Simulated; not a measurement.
**CH7InN2: molecular dynamics (part 1 of 2)**

- system: CH7InN2
- method: RKS BLYP/def2-SVP

The geometry comes from this level: PBE0-D4/def2-TZVP. Figures and captions count atoms from 1; the log counts them from 0 in places.

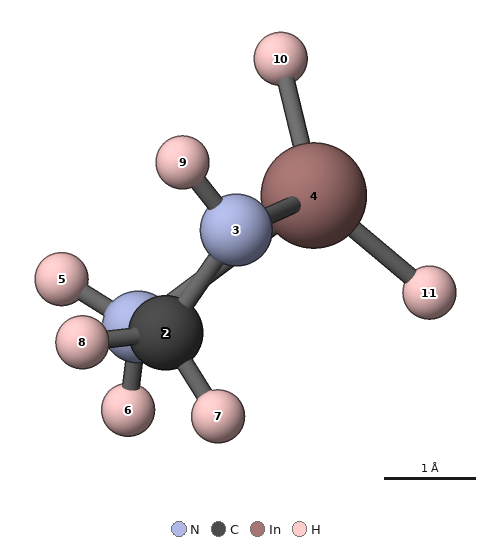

The input geometry (ball-and-stick view, seen at a tilt; atoms are numbered from 1 in the order of the input). Sticks mark near contacts.

Input file
```yaml
crystal:
  periodic: [false, false, false]
  atoms:
    - {symbol: N, position_ang: [-0.562214, 0.911477, -0.322021]}
    - {symbol: C, position_ang: [-0.712502, -0.025135, 0.845490]}
    - {symbol: N, position_ang: [0.455549, -0.837114, 0.950723]}
    - {symbol: In, position_ang: [1.056825, -0.727309, -1.079785]}
    - {symbol: H, position_ang: [-0.097733, 1.769332, -0.042376]}
    - {symbol: H, position_ang: [-1.447840, 1.164036, -0.750080]}
    - {symbol: H, position_ang: [-1.588757, -0.638294, 0.600085]}
    - {symbol: H, position_ang: [-0.942825, 0.527334, 1.764331]}
    - {symbol: H, position_ang: [1.119928, -0.425616, 1.594062]}
    - {symbol: H, position_ang: [2.583035, 0.002457, -1.416860]}
    - {symbol: H, position_ang: [0.136534, -1.721167, -2.143578]}
basis:
  gaussian: {orbitals: def2-SVP}
hamiltonian: {xc: {name: BLYP}}
md: {timestep: 2 fs, n_steps: 20, ensemble: nve, temperature: 1500, initial_velocities: maxwell_boltzmann, seed: 206}
```

Machine: 4 threads of Intel Xeon, 15 GiB of memory available, shared host.

Launch command:
```bash
dft run in.yaml --threads 4 --pin off --events-out ev --progress --plain --max-ram 10444MiB
```

Log
```
Functional definition: BLYP
  name "BLYP"
  cite "Becke, Phys. Rev. A 38, 3098 (1988) doi:10.1103/PhysRevA.38.3098"
  cite "Lee, Yang & Parr, Phys. Rev. B 37, 785 (1988) doi:10.1103/PhysRevB.37.785"
  parameter beta = 0.0042
  parameter a = 0.04918
  parameter b = 0.132
  parameter c = 0.2533
  parameter d = 0.349
  exchange = b88_x(beta = beta)
  correlation = lyp_c(a = a, b = b, c = c, d = d)
1224 factors; their error is unknown
mean field evaluation 1: about -9283.4523 eV, gradient 8.0e1 eV
mean field evaluation 2: about -9185.5347 eV, gradient 1.8e2 eV
mean field evaluation 4: about -9296.7000 eV, gradient 2.3e1 eV
mean field evaluation 8: about -9297.8052 eV, gradient 3.3e-1 eV
mean field evaluation 16: about -9297.7525 eV, gradient 4.4e-4 eV
mean field -9297.75246315 eV, -341.6861007777 hartree, gradient 3.7e-5 eV, S^2 0.000000; 0 other end points of the search recorded, 0 dependent functions left out
the calculation of the forces begins
reference -9297.75283604 eV, -341.6861144812 hartree; 24, 24 occupied and 79, 79 virtual orbitals, 1224 factors
md step     0: t =     0.00 fs  T =  1500.0 K  F+E_penalty+E_count = -9297.75246315 eV  E_kin = 1.745010 eV  conserved = -9296.00745316 eV  (29 SCF iters)
these checks for a lower state are left out or cut short: starts, cluster_reference, orbital_swaps, neighbouring_geometries, increment
1224 factors; their error is unknown
mean field -9297.41205084 eV, -341.6735908563 hartree, gradient 1.5e-5 eV, S^2 0.000000; 0 other end points of the search recorded, 0 dependent functions left out
[... from here on the field's lines of each further geometry are left out, up to the last ...]
md step     1: t =     2.00 fs  T =  1275.2 K  F+E_penalty+E_count = -9297.41205084 eV  E_kin = 1.483459 eV  conserved = -9295.92859188 eV  (30 SCF iters)
md step     2: t =     4.00 fs  T =   947.5 K  F+E_penalty+E_count = -9296.98748506 eV  E_kin = 1.102224 eV  conserved = -9295.88526106 eV  (31 SCF iters)
md step     3: t =     6.00 fs  T =  1018.7 K  F+E_penalty+E_count = -9297.14187169 eV  E_kin = 1.185097 eV  conserved = -9295.95677494 eV  (30 SCF iters)
md step     4: t =     8.00 fs  T =   830.3 K  F+E_penalty+E_count = -9296.88338373 eV  E_kin = 0.965920 eV  conserved = -9295.91746398 eV  (30 SCF iters)
md step     5: t =    10.00 fs  T =   879.3 K  F+E_penalty+E_count = -9296.96447821 eV  E_kin = 1.022948 eV  conserved = -9295.94153064 eV  (31 SCF iters)
md step     6: t =    12.00 fs  T =  1024.7 K  F+E_penalty+E_count = -9297.15299982 eV  E_kin = 1.192063 eV  conserved = -9295.96093698 eV  (31 SCF iters)
md step     7: t =    14.00 fs  T =   790.6 K  F+E_penalty+E_count = -9296.81350258 eV  E_kin = 0.919691 eV  conserved = -9295.89381129 eV  (31 SCF iters)
md step     8: t =    16.00 fs  T =   793.7 K  F+E_penalty+E_count = -9296.86197102 eV  E_kin = 0.923326 eV  conserved = -9295.93864453 eV  (31 SCF iters)
md step     9: t =    18.00 fs  T =   742.3 K  F+E_penalty+E_count = -9296.80787226 eV  E_kin = 0.863601 eV  conserved = -9295.94427091 eV  (29 SCF iters)
md step    10: t =    20.00 fs  T =   506.9 K  F+E_penalty+E_count = -9296.43221100 eV  E_kin = 0.589740 eV  conserved = -9295.84247052 eV  (31 SCF iters)
md step    11: t =    22.00 fs  T =   594.4 K  F+E_penalty+E_count = -9296.65722901 eV  E_kin = 0.691515 eV  conserved = -9295.96571421 eV  (30 SCF iters)
md step    12: t =    24.00 fs  T =   544.6 K  F+E_penalty+E_count = -9296.55323783 eV  E_kin = 0.633527 eV  conserved = -9295.91971072 eV  (31 SCF iters)
md step    13: t =    26.00 fs  T =   442.0 K  F+E_penalty+E_count = -9296.41474382 eV  E_kin = 0.514206 eV  conserved = -9295.90053765 eV  (31 SCF iters)
md step    14: t =    28.00 fs  T =   593.9 K  F+E_penalty+E_count = -9296.65088441 eV  E_kin = 0.690936 eV  conserved = -9295.95994799 eV  (31 SCF iters)
md step    15: t =    30.00 fs  T =   512.5 K  F+E_penalty+E_count = -9296.53632640 eV  E_kin = 0.596217 eV  conserved = -9295.94010959 eV  (31 SCF iters)
md step    16: t =    32.00 fs  T =   562.7 K  F+E_penalty+E_count = -9296.57000631 eV  E_kin = 0.654618 eV  conserved = -9295.91538799 eV  (32 SCF iters)
md step    17: t =    34.00 fs  T =   884.8 K  F+E_penalty+E_count = -9297.00810572 eV  E_kin = 1.029358 eV  conserved = -9295.97874797 eV  (31 SCF iters)
md step    18: t =    36.00 fs  T =   802.7 K  F+E_penalty+E_count = -9296.81413444 eV  E_kin = 0.933829 eV  conserved = -9295.88030559 eV  (52 SCF iters)
md step    19: t =    38.00 fs  T =   943.8 K  F+E_penalty+E_count = -9297.03434263 eV  E_kin = 1.097920 eV  conserved = -9295.93642304 eV  (30 SCF iters)
the calculation of the forces begins
reference -9297.07979429 eV, -341.6613806530 hartree; 24, 24 occupied and 79, 79 virtual orbitals, 1224 factors
1224 factors; their error is unknown
mean field evaluation 192: about -9297.0794 eV, gradient 1.5e-5 eV
mean field -9297.07942504 eV, -341.6613670835 hartree, gradient 1.5e-5 eV, S^2 0.000000; 1 other end points of the search recorded, 0 dependent functions left out
the calculation of the forces begins
reference -9297.07979429 eV, -341.6613806530 hartree; 24, 24 occupied and 79, 79 virtual orbitals, 1224 factors
md step    20: t =    40.00 fs  T =   950.7 K  F+E_penalty+E_count = -9297.07942504 eV  E_kin = 1.106008 eV  conserved = -9295.97341741 eV  (52 SCF iters)
```

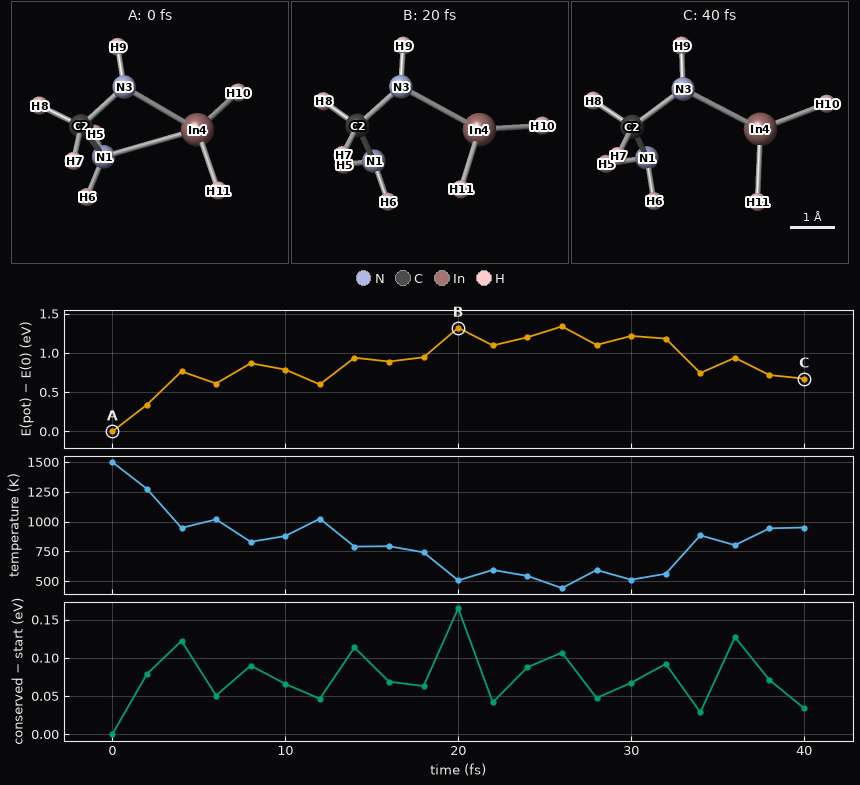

Frames of the molecular dynamics (ball-and-stick, seen at a tilt) above the curves, on which the letters mark them. The trajectory kept here has 21 frames over 40 fs. The temperature starts at 1500 K, ranges from 442 to 1500 K and averages 667 K over the second half. The potential energy ends 0.673 eV above its first value. The conserved quantity stays within 0.16 eV. After an unweighted best fit of the last frame on the first, the root-mean-square displacement is 0.55 Å, and H5 has moved furthest (1.13 Å).

```
Total energy: -9297.07979429 eV, -341.6613806530 hartree
Atom 0 at    -0.788704     1.095966    -0.103856 Å, force    -2.634114     2.327100    -1.241118 eV/Å
Atom 1 at    -0.841316     0.115357     0.938283 Å, force     1.699549    -1.956290     1.815389 eV/Å
Atom 2 at     0.390023    -0.815781     0.920118 Å, force    -0.758900     0.538492    -0.672693 eV/Å
Atom 3 at     1.120641    -0.764533    -1.114236 Å, force    -0.260136    -0.035328     0.683590 eV/Å
Atom 4 at    -1.339306     1.974310     0.274055 Å, force     1.287794    -1.372647    -0.910182 eV/Å
Atom 5 at    -1.484903     0.739170    -0.829055 Å, force     0.975993     0.644286     0.418326 eV/Å
Atom 6 at    -1.765659    -0.487267     0.892332 Å, force    -0.033787    -0.530945    -0.269906 eV/Å
Atom 7 at    -0.953430     0.613343     1.914027 Å, force     0.439503     0.143751     0.407410 eV/Å
Atom 8 at     1.152093    -0.569382     1.581475 Å, force    -0.611232     0.313103    -0.017611 eV/Å
Atom 9 at     2.678484    -0.882660    -1.838830 Å, force     0.415607     0.049395     0.191733 eV/Å
Atom 10 at    -0.201308    -1.003492    -2.176198 Å, force    -0.520278    -0.120917    -0.404937 eV/Å
Dipole moment:    -0.269016     0.398753     0.224434 e Å
```

Trajectory as extended XYZ (Å, eV, eV/Å), 21 frames, from step=0 to step=20
```
11
Properties=species:S:1:pos:R:3:forces:R:3 step=0 time_fs=0.0 energy=-9297.75246 temperature=1500.0
N    -0.5622    0.9115   -0.3220    0.0948  -0.1337  -0.3360
C    -0.7125   -0.0251    0.8455    0.1115  -0.1966   0.2194
N     0.4555   -0.8371    0.9507   -0.1692  -0.5810   0.3351
In    1.0568   -0.7273   -1.0798    0.3949  -0.1712  -0.5852
H    -0.0977    1.7693   -0.0424    0.3070   0.6395   0.1587
H    -1.4478    1.1640   -0.7501   -0.6510   0.2462  -0.3388
H    -1.5888   -0.6383    0.6001   -0.5343  -0.2536  -0.1299
H    -0.9428    0.5273    1.7643   -0.1614   0.2729   0.5087
H     1.1199   -0.4256    1.5941    0.4724   0.2351   0.4476
H     2.5830    0.0025   -1.4169    0.3048   0.1305  -0.0821
H     0.1365   -1.7212   -2.1436   -0.1696  -0.1882  -0.1974
11
Properties=species:S:1:pos:R:3:forces:R:3 step=1 time_fs=2.0 energy=-9297.41205 temperature=1275.2
N    -0.5663    0.9161   -0.3202   -0.3491   2.7847   0.3479
C    -0.7133    0.0001    0.8545   -1.7134  -1.0314   1.1895
N     0.4528   -0.8621    0.9401   -0.7193   0.5884   1.1120
In    1.0620   -0.7283   -1.0804    0.0566  -0.3343  -0.9424
H    -0.2185    1.8954    0.0425   -0.5608  -1.7963  -0.9694
H    -1.5143    1.0930   -0.7461    0.6901   0.0824   0.1629
H    -1.6083   -0.6805    0.5440    0.6672   0.9733   0.6403
H    -1.0057    0.6125    1.8724    0.5982  -1.3485  -1.9242
H     1.0504   -0.3796    1.6042    0.9107  -0.1017   0.3473
H     2.5774   -0.0341   -1.5313    0.2446   0.0710  -0.0456
H     0.0024   -1.7327   -2.0896    0.1751   0.1124   0.0816
11
Properties=species:S:1:pos:R:3:forces:R:3 step=2 time_fs=4.0 energy=-9296.98748 temperature=947.5
N    -0.5714    0.9284   -0.3174   -1.2682   3.3640   0.7309
C    -0.7197    0.0220    0.8674   -1.9866  -1.8588   0.6819
N     0.4480   -0.8855    0.9325   -0.3607   1.9637   2.4181
In    1.0671   -0.7294   -1.0814   -0.1539  -0.4001  -1.1881
H    -0.3607    1.9528    0.0902   -0.2252  -2.1949  -1.3347
H    -1.5544    1.0252   -0.7360    1.2711   0.1486   0.2259
H    -1.6024   -0.6855    0.5125    0.7859   1.2602   1.0033
H    -1.0457    0.6460    1.9068    0.8651  -1.6470  -2.2993
H     1.0157   -0.3375    1.6277    0.5343  -0.9380  -0.5315
H     2.5810   -0.0679   -1.6476    0.0283  -0.0431   0.0500
H    -0.1251   -1.7399   -2.0325    0.5098   0.3454   0.2434
11
Properties=species:S:1:pos:R:3:forces:R:3 step=3 time_fs=6.0 energy=-9297.14187 temperature=1018.7
N    -0.5799    0.9499   -0.3126   -1.2809   1.7412   0.7417
C    -0.7324    0.0380    0.8824   -0.8177  -2.1970  -0.4933
N     0.4422   -0.9034    0.9316   -0.3186   2.4595   2.6864
In    1.0722   -0.7307   -1.0828   -0.2936  -0.3807  -1.2106
H    -0.5115    1.9261    0.0869    0.4531  -0.5243  -0.7307
H    -1.5458    0.9630   -0.7171    0.5734   0.1865  -0.3282
H    -1.5663   -0.6422    0.5194   -0.0496   0.5921   0.8284
H    -1.0526    0.6164    1.8531    0.7155  -1.0182  -1.2218
H     1.0016   -0.3313    1.6308    0.5035  -1.1724  -0.7165
H     2.5858   -0.1033   -1.7619   -0.2135  -0.1459   0.1858
H    -0.2331   -1.7339   -1.9660    0.7286   0.4591   0.2588
11
Properties=species:S:1:pos:R:3:forces:R:3 step=4 time_fs=8.0 energy=-9296.88338 temperature=830.3
N    -0.5920    0.9763   -0.3058   -0.2645  -1.7211   0.1485
C    -0.7478    0.0469    0.8959    2.3620  -2.8621  -3.5641
N     0.4356   -0.9146    0.9381   -0.8305   2.0017   1.7322
In    1.0772   -0.7320   -1.0846   -0.4305  -0.3442  -1.0585
H    -0.6450    1.8793    0.0556    0.6526   2.9630   0.7633
H    -1.5152    0.9080   -0.7109   -0.7029  -0.0395  -1.1376
H    -1.5322   -0.5762    0.5580   -1.7969  -1.0070  -0.0246
H    -1.0321    0.5479    1.7527   -0.3066   1.3308   2.6670
H     1.0066   -0.3699    1.6065    0.8878  -0.5875  -0.0163
H     2.5824   -0.1444   -1.8691   -0.3790  -0.1995   0.3277
H    -0.3131   -1.7103   -1.8897    0.8087   0.4654   0.1624
11
Properties=species:S:1:pos:R:3:forces:R:3 step=5 time_fs=10.0 energy=-9296.96448 temperature=879.3
N    -0.6048    0.9979   -0.2986   -0.7406  -0.0371   0.7301
C    -0.7555    0.0466    0.8979    2.9566  -2.5877  -3.5507
N     0.4266   -0.9203    0.9493   -1.3298   1.4210   0.4974
In    1.0821   -0.7335   -1.0867   -0.5321  -0.3131  -0.8557
H    -0.7535    1.9460    0.0535    0.6255   0.7473   0.0253
H    -1.5116    0.8514   -0.7482   -0.1690   0.0436  -0.8996
H    -1.5668   -0.5488    0.5956   -1.8152  -1.2614  -0.2515
H    -1.0233    0.5303    1.7544   -0.3645   1.7214   3.2252
H     1.0457   -0.4311    1.5815    1.0495   0.0936   0.6521
H     2.5645   -0.1931   -1.9637   -0.4243  -0.2013   0.4410
H    -0.3622   -1.6689   -1.8071    0.7439   0.3738  -0.0136
```

The run behind this (11 atoms in its input) needed 13 s of wall time on 4 threads of Intel Xeon 6975P-C. The machine was shared, and the program was a development build.
